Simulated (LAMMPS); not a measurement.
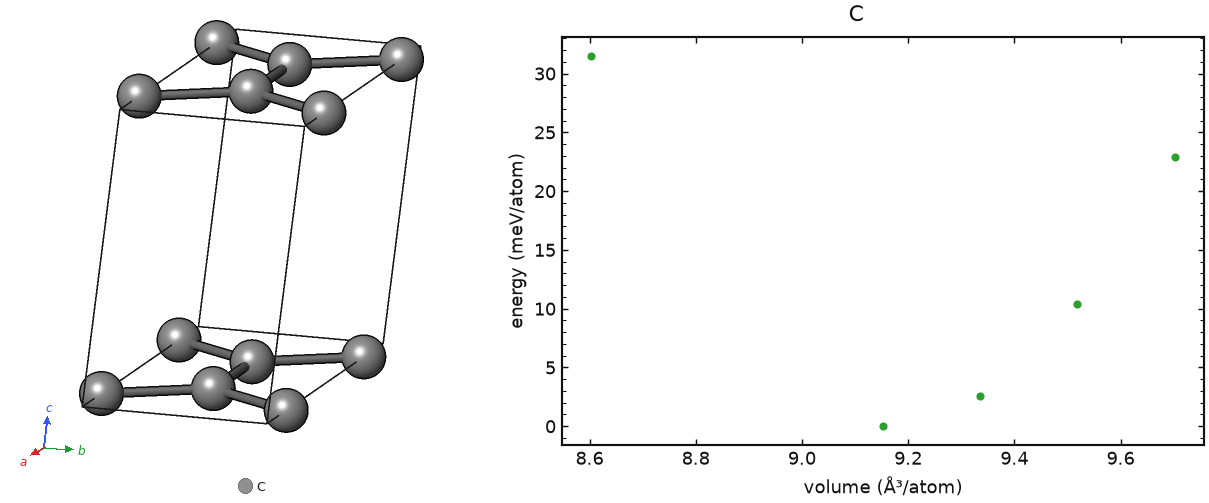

The plot gives the computed energy against volume for C, space group C2/m (No. 12). The conventional cell is drawn beside the plot.

The given structure:
```
C
1.0
     2.12732   -1.22828    0.00000
     2.12732    1.22828    0.00000
    -1.37907    0.00000    3.50283
C
2
Direct
  0.16664 0.16664 0.99991
  0.83336 0.83336 0.00009
```

Method: interatomic potential or force field; energies at scaled volumes of the given cell, shape and fractions fixed unless a setting frees them, counted from the fit's minimum, third-order Birch-Murnaghan fit (LAMMPS 22 Jul 2025 update 4).

method LCBOP; potentials C.lcbop.

The points at volume 8.7866 Å³/atom and 8.9697 Å³/atom are left out of the plot. What values does the calculation give there?

| volume (Å³/atom) | energy (meV/atom) |
| --- | --- |
| 8.7866 | 13.68 |
| 8.9697 | 3.47 |

Limits of the calculation: shape and atomic fractions are frozen while scaling, which makes layered, chain and framework solids too stiff.

Timing: the LAMMPS run behind this needed 0.13 s on one thread of Arm Neoverse V2. Launch command: `lmp -in in.lammps -log none -nocite`. The host was shared, so the time is rough.
